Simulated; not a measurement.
# AlRu: a line through an energy map

Aim: follow the energy of AlRu (Pm-3m, No. 221; 4 atoms in the cell) along one coordinate, amplitude of mode 12 (329 cm⁻¹), with the other held at amplitude of mode 4 (156 cm⁻¹) = −0.016 Å.

Computed with an electronic-structure code (DFT PBE, scalar-relativistic, plane waves, PAW, unless a step's input says otherwise).

3 further runs of the same task are left out: 3 set aside as unsound or not needed. Runs told in other sessions of the task aren't counted.

### 1 The starting structure

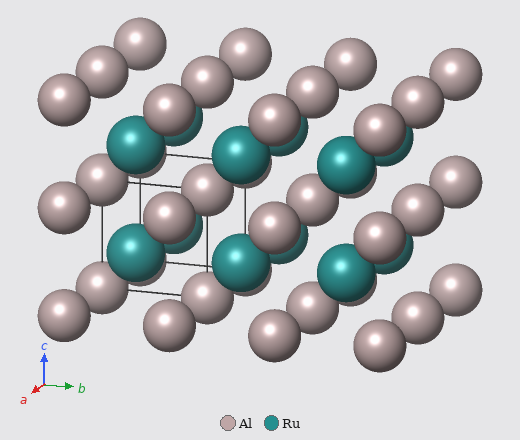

The starting structure, seen slightly off an axis (aluminium light grey, ruthenium teal). 2×3×2 cells are drawn. Atoms on the faces are drawn again on the opposite ones.

As a file:

```cif
data_structure
_symmetry_space_group_name_H-M 'P 1'
_symmetry_Int_Tables_number 1
_cell_length_a 3.0039
_cell_length_b 3.0039
_cell_length_c 3.0039
_cell_angle_alpha 90.000
_cell_angle_beta 90.000
_cell_angle_gamma 90.000
_cell_volume 27.11
loop_
_atom_site_label
_atom_site_type_symbol
_atom_site_fract_x
_atom_site_fract_y
_atom_site_fract_z
_atom_site_occupancy
Al1 Al 0.00000 0.00000 0.00000 1
Ru1 Ru 0.50000 0.50000 0.50000 1
```

It is the result of an earlier relaxation at this level (volume 13.55 Å³/atom; gap on the mesh: none (metal)).

### 2 What is varied

The energy is mapped over two normal modes frozen in (zone-centre modes of the cell shown, which folds in the wave vector (0, 0, 1/2) of the primitive cell).

First coordinate, amplitude of mode 4 (156 cm⁻¹), largest displacement: 11 values from −0.081 Å. Second coordinate, amplitude of mode 12 (329 cm⁻¹), largest displacement: 11 values from −0.075 Å.

Nothing else is relaxed (the cell and all other modes fixed). Energies count from the relaxed high-symmetry cell. Points are written as (first, second).

The modes come from a phonon run on the reference cell, made beforehand.

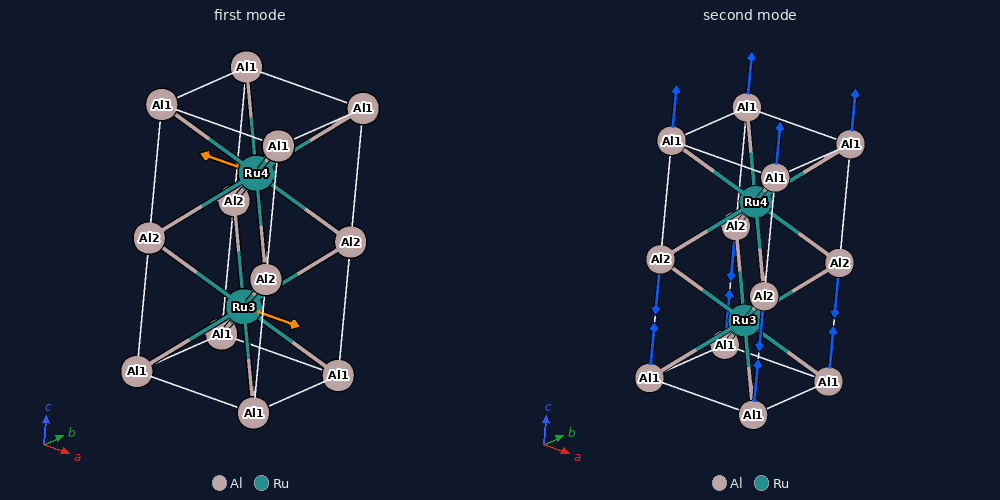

The reference structure; its two panels give the patterns of the first and the second mode as arrows.

The patterns, per unit of each coordinate (Å):

```tsv
atom	x1	y1	z1	x2	y2	z2
Al1	0.000	0.000	0.000	0.000	0.000	1.000
Al2	0.000	0.000	0.000	0.000	0.000	-1.000
Ru3	1.000	0.000	0.000	0.000	0.000	0.000
Ru4	-1.000	0.000	0.000	0.000	0.000	0.000
```

### 3 The run at (−0.016 Å, −0.075 Å)

Contents of input.yaml:

```yaml
crystal:
  lattice:
    - [3.0038895946, 0.0, 0.0]
    - [0.0, 3.0038895946, 0.0]
    - [0.0, 0.0, 6.0077791893]
  atoms:
    - { symbol: Al, position: [0.0, 0.0, -0.0124838143] }
    - { symbol: Al, position: [0.0, 0.0, 0.5124838143] }
    - { symbol: Ru, position: [0.4946069922, 0.5, 0.25] }
    - { symbol: Ru, position: [0.5053930078, 0.5, 0.75] }
basis:
  ecutwfc: 420
kpoints:
  mp_grid: { grid: [14, 14, 8] }
hamiltonian:
  xc: pbe
  pseudopotentials: { kind: paw, paw: { folder: soft_1 } }
scf:
  occupations: { method: gaussian, width: 0.15 }
output:
  forces: true
  stress: true
  eigenvalues: true
```

Run with:

```console
> dft run input.yaml --threads 2 --pin off --max-ram 4096MiB --backend cpu --events-out ev --progress --plain --runs-dir out
```

The log of the run:

```text
Warning: RAYON_NUM_THREADS=2 ignored (pool sized by the plan → 2); use --threads N
Engine: dft, x86_64-unknown-linux-gnu
Pseudopotentials: kind: paw
Pseudopotential: Al, paw, valence charge 3, recommended cutoff 420 eV (normal), <dir>
Pseudopotential: Ru, paw, valence charge 16, recommended cutoff 420 eV (normal), <dir>
Functional definition: PBE
  parameter kappa = 0.804
  parameter beta = 0.06672455060314922
  exchange = pbe_x(kappa = kappa, mu = beta*pi^2/3)
  correlation = pbe_c(beta = beta)
Crystal: 4 atoms, lattice volume = 54.210 Å³
Basis set: ecut = 420 eV, 1013 PW (Γ), exchange–correlation on 48×48×90 points (8 copies of the dense FFT grid, shifted against one another)
Bands: 23, of which v1, the nominal top of the filled ones, is band 19 counted from 1 (18 counted from 0)
Symmetry: 4 space group operations
Space group: Pmm2 (ITA 25), of the structure as read, at distance tolerance 3.8e-5 Å
k-points: 320 of 1568 (time reversal used)
Non-local potential: Al, projectors of the file, l = 0: 2, l = 1: 2, l = 2: 1
Non-local potential: Ru, projectors of the file, l = 0: 3, l = 1: 2, l = 2: 2, l = 3: 1
PAW form: soft (Blöchl's): semilocal exchange-correlation on the pseudo side does not see the compensation charge
PAW one-centre angular grid: Al, 110 points (default); XC on 64 Gauss nodes
PAW one-centre angular grid: Ru, 590 points (default); XC on 64 Gauss nodes
Initial density: superposition of atomic densities (chi_scale 0.1, normalization cell, long waves kept (reshape's long-wave potential 0.00 eV rms))
Initial wavefunctions: pseudopotential atomic-orbital guess
Functional: x = pbe(κ = 0.804, μ = 0.2195149727645171), c = pbe(β = 0.06672455060314922)
SCF iter   1: F=—  HF=-12836.828306 eV  |F-HF|=—  |Δ(HF+E_count)|=         —  Δρ=1.12e-1  dr2=9.08e0  ethr=3.10e-3  ⟨swp⟩=5.5  Hψ=30701  notcnv=0
preconditioner: auto → Kerker (q_TF=auto, 2.571 Å⁻¹)  [metal: Δε(μ)=0.014 eV  Ē_g=6.044 eV  σ=0.150 eV  W_gap=0.05  n_scr=16 (ndim 8)  ℏωp=23.7 eV  f_vac=0.000  D(μ)=3.30/eV (n_scr^D=38)]
SCF iter   2: F=—  HF=-12835.266980 eV  |F-HF|=—  |Δ(HF+E_count)|=    1.56e0  Δρ=4.68e-2  dr2=1.64e0  ethr=3.10e-3  ⟨swp⟩=2.3  Hψ=15528  notcnv=0  defer=43
SCF iter   3: F=—  HF=-12834.986199 eV  |F-HF|=—  |Δ(HF+E_count)|=   2.81e-1  Δρ=9.79e-3  dr2=6.13e-2  ethr=3.10e-3  ⟨swp⟩=2.0  Hψ=11338  notcnv=0  defer=43
SCF iter   4: F=—  HF=-12834.978244 eV  |F-HF|=—  |Δ(HF+E_count)|=   7.95e-3  Δρ=2.02e-3  dr2=4.57e-3  ethr=1.61e-4  ⟨swp⟩=1.0  Hψ=9921  notcnv=0  defer=43
SCF iter   5: F=—  HF=-12834.977294 eV  |F-HF|=—  |Δ(HF+E_count)|=   9.50e-4  Δρ=5.39e-4  dr2=1.77e-4  ethr=1.20e-5  ⟨swp⟩=2.1  Hψ=11730  notcnv=0  defer=43
SCF iter   6: F=—  HF=-12834.977244 eV  |F-HF|=—  |Δ(HF+E_count)|=   5.00e-5  Δρ=9.01e-5  dr2=5.74e-6  ethr=4.65e-7  ⟨swp⟩=2.1  Hψ=10426  notcnv=0  defer=43
SCF iter   7: F=—  HF=-12834.977262 eV  |F-HF|=—  |Δ(HF+E_count)|=   1.79e-5  Δρ=1.24e-5  dr2=6.12e-8  ethr=2.63e-10  ⟨swp⟩=4.3  Hψ=35135  notcnv=0
SCF iter   8: F=-12834.977262 eV  HF=-12834.977262 eV  |F-HF|=2.48e-9  |Δ(HF+E_count)|=   4.25e-9  Δρ=2.65e-6  dr2=4.20e-9  ethr=1.61e-10  ⟨swp⟩=1.9  Hψ=24002  notcnv=0
the search or the solves at the SCF's close seem to have found levels that the self-consistency loop had missed (the run counts 2). By its estimate they hold under 1e-12 electrons; where the run keeps them, the occupations were computed again with them
SCF 1 converged in 8 iterations: F = -12834.977262 eV  dr2 = 4.20e-9
SCF converged after 8 iterations
Free energy (F): -12834.977262 eV
Harris-Foulkes:  -12834.977262 eV  (|F-HF|=2.48e-9)
Internal energy: -12834.935814 eV  (E = F + TS)
E sigma→0 (E₀):  -12834.956538 eV
Entropy (-TS):   -0.041448 eV (-10.362 meV/atom)
Fermi energy:    15.783046 eV
--- Per-component energies (eV) ---
  E_band       = -252.007123
  E_kinetic    = 975.249443
  E_local      = -3648.333745  (includes V_loc(G=0)·N_el)
  E_nonlocal   = 850.675538
  E_hartree    = 1323.572783
  E_xc         = -418.395962
  E_vxc        = -492.232830  (∫ρ·V_xc dr)
  E_paw        = -7945.358267  (= ΣΔE_a)
  E_vpaw       = -584.509611  (= ΣTr[D̂ρ^β])
  E_aug_tail   = 0.001337  (compensation charges beyond the density's cutoff)
  E_ewald      = -3972.346940
  E_smearing   = -0.041448  (= −TS)
  E_closure    = 0.000000  (closes the sum)
  Σ components = -12834.977262   (vs F -12834.977262, Δ=0.00e0)
--- Forces (eV/Å), atoms counted from 1 ---
  atom   1  Al     0.02762036     0.00000000     0.81442685
  atom   2  Al     0.02762036     0.00000000    -0.81442685
  atom   3  Ru     0.12020646     0.00000000     0.00000000
  atom   4  Ru    -0.17544730     0.00000000     0.00000000
  max |Σ_I F_I| component: 1.30e-7 eV/Å
--- Stress (GPa, compression-positive) ---
        0.535441       0.000000       0.000000
        0.000000       0.546381       0.000000
        0.000000       0.000000       0.731450
  P = ⅓ Tr σ = 0.6044 GPa (6.044 kbar)
--- Band table (eV; the first three rows and the last of 320) ---
  k-point 0: bands = ["-56.0247", "-56.0089", "-26.1726", "-25.9805", "-25.9803", "-25.9732", "-25.9505", "-25.9503", "6.1585", "9.9927", "10.3158", "12.2282", "12.2821", "13.0769", "14.1878", "14.1897", "15.8812", "15.9449", "15.9464", "16.2336", "18.0179", "21.7699", "21.7741"]
  k-point 1: bands = ["-56.0242", "-56.0094", "-26.1651", "-25.9809", "-25.9802", "-25.9799", "-25.9508", "-25.9506", "6.2310", "9.3555", "10.9315", "12.2517", "12.3105", "13.0446", "14.2379", "14.2398", "15.8520", "15.8535", "15.8874", "16.2268", "18.0187", "21.4326", "21.9178"]
  k-point 2: bands = ["-56.0228", "-56.0108", "-26.1438", "-26.0026", "-25.9793", "-25.9791", "-25.9517", "-25.9515", "6.4443", "8.6165", "11.5823", "12.3178", "12.3824", "12.9577", "14.3847", "14.3866", "15.6076", "15.6085", "15.9033", "16.2092", "18.0757", "20.5753", "22.3246"]
  k-point 319: bands = ["-55.9912", "-55.9846", "-26.1535", "-26.1533", "-26.1223", "-26.1222", "-26.0381", "-26.0284", "10.0738", "10.7178", "12.0260", "12.0271", "12.2073", "12.2084", "14.4071", "14.4749", "17.2677", "17.3653", "17.3788", "17.3813", "17.8965", "17.8994", "20.1298"]
```

Wall time 7.4 s (2 threads of AMD EPYC 9R45 (Zen 5), shared host); peak memory 0.65 GiB.

On the map this point reads 63 meV.

### 4 Grid point (−0.016 Å, −0.060 Å)

input.yaml: that of step 3 with these lines changed.

```diff
@@ -6,4 +6,4 @@
   atoms:
-    - { symbol: Al, position: [0.0, 0.0, -0.0124838143] }
-    - { symbol: Al, position: [0.0, 0.0, 0.5124838143] }
+    - { symbol: Al, position: [0.0, 0.0, -0.0099870515] }
+    - { symbol: Al, position: [0.0, 0.0, 0.5099870515] }
     - { symbol: Ru, position: [0.4946069922, 0.5, 0.25] }
```

Run with:

```console
> dft run input.yaml --threads 2 --pin off --max-ram 4096MiB --backend cpu --events-out ev --progress --plain --runs-dir out
```

The log of the run:

```text
[... 34 lines left out ...]
SCF 1 converged in 8 iterations: F = -12834.999181 eV  dr2 = 3.16e-9
SCF converged after 8 iterations
Free energy (F): -12834.999181 eV
Harris-Foulkes:  -12834.999181 eV  (|F-HF|=1.82e-9)
Internal energy: -12834.957627 eV  (E = F + TS)
E sigma→0 (E₀):  -12834.978404 eV
Entropy (-TS):   -0.041553 eV (-10.388 meV/atom)
Fermi energy:    15.780330 eV
--- Per-component energies (eV) ---
  E_band       = -251.948757
  E_kinetic    = 975.169045
  E_local      = -3647.645027  (includes V_loc(G=0)·N_el)
  E_nonlocal   = 850.635411
  E_hartree    = 1323.293220
  E_xc         = -418.376843
  E_vxc        = -492.209100  (∫ρ·V_xc dr)
  E_paw        = -7945.337586  (= ΣΔE_a)
  E_vpaw       = -584.483848  (= ΣTr[D̂ρ^β])
  E_aug_tail   = 0.001333  (compensation charges beyond the density's cutoff)
  E_ewald      = -3972.697180
  E_smearing   = -0.041553  (= −TS)
  E_closure    = 0.000000  (closes the sum)
  Σ components = -12834.999181   (vs F -12834.999181, Δ=0.00e0)
--- Forces (eV/Å), atoms counted from 1 ---
  atom   1  Al     0.02209513     0.00000000     0.64745957
  atom   2  Al     0.02209513     0.00000000    -0.64745957
  atom   3  Ru     0.12516284     0.00000000     0.00000000
  atom   4  Ru    -0.16935356     0.00000000     0.00000000
  max |Σ_I F_I| component: 4.69e-7 eV/Å
--- Stress (GPa, compression-positive) ---
        0.386133       0.000000       0.000000
        0.000000       0.396980       0.000000
        0.000000       0.000000       0.437708
  P = ⅓ Tr σ = 0.4069 GPa (4.069 kbar)
--- Band table (eV; the first three rows and the last of 320) ---
  k-point 0: bands = ["-56.0239", "-56.0084", "-26.1730", "-25.9769", "-25.9767", "-25.9737", "-25.9508", "-25.9507", "6.1665", "9.9966", "10.3123", "12.2436", "12.2767", "13.0707", "14.1894", "14.1912", "15.9029", "15.9435", "15.9450", "16.2215", "18.0164", "21.7775", "21.7816"]
  k-point 1: bands = ["-56.0234", "-56.0090", "-26.1656", "-25.9814", "-25.9765", "-25.9763", "-25.9513", "-25.9511", "6.2395", "9.3539", "10.9340", "12.2680", "12.3042", "13.0375", "14.2397", "14.2416", "15.8504", "15.8518", "15.9097", "16.2140", "18.0170", "21.4255", "21.9262"]
  k-point 2: bands = ["-56.0219", "-56.0105", "-26.1443", "-26.0032", "-25.9755", "-25.9753", "-25.9523", "-25.9521", "6.4552", "8.6110", "11.5903", "12.3371", "12.3723", "12.9475", "14.3871", "14.3890", "15.6052", "15.6061", "15.9279", "16.1942", "18.0736", "20.5696", "22.3363"]
  k-point 319: bands = ["-55.9900", "-55.9846", "-26.1487", "-26.1485", "-26.1238", "-26.1236", "-26.0375", "-26.0300", "10.1427", "10.6581", "12.0435", "12.0446", "12.1887", "12.1898", "14.4115", "14.4658", "17.2802", "17.3583", "17.4312", "17.4337", "17.8454", "17.8481", "20.1491"]
```

Wall time 7.6 s (2 threads of AMD EPYC 9R45 (Zen 5), shared host); peak memory 0.65 GiB.

On the map this point reads 41 meV.

### 5 The run at (−0.016 Å, −0.045 Å)

input.yaml: that of step 4 with these lines changed.

```diff
@@ -6,4 +6,4 @@
   atoms:
-    - { symbol: Al, position: [0.0, 0.0, -0.0099870515] }
-    - { symbol: Al, position: [0.0, 0.0, 0.5099870515] }
+    - { symbol: Al, position: [0.0, 0.0, -0.0074902886] }
+    - { symbol: Al, position: [0.0, 0.0, 0.5074902886] }
     - { symbol: Ru, position: [0.4946069922, 0.5, 0.25] }
```

Run with:

```console
> dft run input.yaml --threads 2 --pin off --max-ram 4096MiB --backend cpu --events-out ev --progress --plain --runs-dir out
```

The log of the run:

```text
Warning: RAYON_NUM_THREADS=2 ignored (pool sized by the plan → 2); use --threads N
[... 9 set-up lines as earlier in the session ...]
Crystal: 4 atoms, lattice volume = 54.210 Å³
Basis set: ecut = 420 eV, 1013 PW (Γ), exchange–correlation on 48×48×90 points (8 copies of the dense FFT grid, shifted against one another)
Bands: 23, of which v1, the nominal top of the filled ones, is band 19 counted from 1 (18 counted from 0)
[... 2 set-up lines as earlier in the session ...]
k-points: 320 of 1568 (time reversal used)
[... 8 set-up lines as earlier in the session ...]
SCF iter   1: F=—  HF=-12836.816932 eV  |F-HF|=—  |Δ(HF+E_count)|=         —  Δρ=1.10e-1  dr2=8.29e0  ethr=3.10e-3  ⟨swp⟩=5.4  Hψ=30449  notcnv=0
preconditioner: auto → Kerker (q_TF=auto, 2.571 Å⁻¹)  [metal: Δε(μ)=0.009 eV  Ē_g=6.027 eV  σ=0.150 eV  W_gap=0.03  n_scr=16 (ndim 8)  ℏωp=23.7 eV  f_vac=0.000  D(μ)=3.06/eV (n_scr^D=38)]
SCF iter   2: F=—  HF=-12835.280782 eV  |F-HF|=—  |Δ(HF+E_count)|=    1.54e0  Δρ=4.52e-2  dr2=1.31e0  ethr=3.10e-3  ⟨swp⟩=2.4  Hψ=15783  notcnv=0  defer=42
SCF iter   3: F=—  HF=-12835.022521 eV  |F-HF|=—  |Δ(HF+E_count)|=   2.58e-1  Δρ=9.78e-3  dr2=3.97e-2  ethr=3.10e-3  ⟨swp⟩=2.0  Hψ=11318  notcnv=0  defer=42
SCF iter   4: F=—  HF=-12835.016981 eV  |F-HF|=—  |Δ(HF+E_count)|=   5.54e-3  Δρ=1.95e-3  dr2=3.20e-3  ethr=1.04e-4  ⟨swp⟩=1.7  Hψ=11558  notcnv=0  defer=42
SCF iter   5: F=—  HF=-12835.016171 eV  |F-HF|=—  |Δ(HF+E_count)|=   8.10e-4  Δρ=5.19e-4  dr2=1.60e-4  ethr=8.42e-6  ⟨swp⟩=2.4  Hψ=12459  notcnv=0  defer=42
SCF iter   6: F=—  HF=-12835.016124 eV  |F-HF|=—  |Δ(HF+E_count)|=   4.69e-5  Δρ=9.61e-5  dr2=6.73e-6  ethr=4.20e-7  ⟨swp⟩=2.2  Hψ=10370  notcnv=0  defer=42
SCF iter   7: F=—  HF=-12835.016141 eV  |F-HF|=—  |Δ(HF+E_count)|=   1.61e-5  Δρ=1.15e-5  dr2=5.23e-8  ethr=2.63e-10  ⟨swp⟩=4.1  Hψ=34287  notcnv=0
SCF iter   8: F=-12835.016141 eV  HF=-12835.016141 eV  |F-HF|=2.71e-9  |Δ(HF+E_count)|=   4.34e-9  Δρ=2.56e-6  dr2=4.16e-9  ethr=1.38e-10  ⟨swp⟩=1.8  Hψ=24274  notcnv=0
the search or the solves at the SCF's close seem to have found levels that the self-consistency loop had missed (the run counts 2). By its estimate they hold under 1e-12 electrons; where the run keeps them, the occupations were computed again with them
SCF 1 converged in 8 iterations: F = -12835.016141 eV  dr2 = 4.16e-9
SCF converged after 8 iterations
Free energy (F): -12835.016141 eV
Harris-Foulkes:  -12835.016141 eV  (|F-HF|=2.71e-9)
Internal energy: -12834.974650 eV  (E = F + TS)
E sigma→0 (E₀):  -12834.995395 eV
Entropy (-TS):   -0.041491 eV (-10.373 meV/atom)
Fermi energy:    15.778185 eV
--- Per-component energies (eV) ---
  E_band       = -251.904231
  E_kinetic    = 975.105928
  E_local      = -3647.108321  (includes V_loc(G=0)·N_el)
  E_nonlocal   = 850.604106
  E_hartree    = 1323.075326
  E_xc         = -418.361937
  E_vxc        = -492.190599  (∫ρ·V_xc dr)
  E_paw        = -7945.321351  (= ΣΔE_a)
  E_vpaw       = -584.463476  (= ΣTr[D̂ρ^β])
  E_aug_tail   = 0.001329  (compensation charges beyond the density's cutoff)
  E_ewald      = -3972.969731
  E_smearing   = -0.041491  (= −TS)
  E_closure    = 0.000000  (closes the sum)
  Σ components = -12835.016141   (vs F -12835.016141, Δ=0.00e0)
--- Forces (eV/Å), atoms counted from 1 ---
  atom   1  Al     0.01656815     0.00000000     0.48362146
  atom   2  Al     0.01656815     0.00000000    -0.48362146
  atom   3  Ru     0.13025228     0.00000000     0.00000000
  atom   4  Ru    -0.16338902     0.00000000     0.00000000
  max |Σ_I F_I| component: 4.46e-7 eV/Å
--- Stress (GPa, compression-positive) ---
        0.268993       0.000000       0.000000
        0.000000       0.279746       0.000000
        0.000000       0.000000       0.209648
  P = ⅓ Tr σ = 0.2528 GPa (2.528 kbar)
--- Band table (eV; the first three rows and the last of 320) ---
  k-point 0: bands = ["-56.0233", "-56.0082", "-26.1734", "-25.9741", "-25.9740", "-25.9738", "-25.9513", "-25.9511", "6.1727", "9.9996", "10.3095", "12.2558", "12.2725", "13.0657", "14.1906", "14.1925", "15.9209", "15.9423", "15.9439", "16.2108", "18.0151", "21.7833", "21.7874"]
  k-point 1: bands = ["-56.0228", "-56.0087", "-26.1660", "-25.9818", "-25.9736", "-25.9733", "-25.9518", "-25.9516", "6.2462", "9.3526", "10.9359", "12.2809", "12.2992", "13.0318", "14.2410", "14.2429", "15.8491", "15.8506", "15.9285", "16.2025", "18.0157", "21.4199", "21.9327"]
  k-point 2: bands = ["-56.0212", "-56.0103", "-26.1446", "-26.0036", "-25.9724", "-25.9721", "-25.9530", "-25.9528", "6.4637", "8.6068", "11.5968", "12.3526", "12.3643", "12.9391", "14.3890", "14.3909", "15.6033", "15.6042", "15.9492", "16.1802", "18.0720", "20.5651", "22.3453"]
  k-point 319: bands = ["-55.9888", "-55.9849", "-26.1445", "-26.1442", "-26.1255", "-26.1253", "-26.0370", "-26.0313", "10.2106", "10.5975", "12.0611", "12.0623", "12.1703", "12.1714", "14.4164", "14.4572", "17.2919", "17.3508", "17.4834", "17.4859", "17.7941", "17.7968", "20.1681"]
```

It took 7.6 s on 2 threads of AMD EPYC 9R45 (Zen 5), shared host; peak memory 0.66 GiB.

Energy on the map's scale: 24 meV.

[end of part 1 of 2]
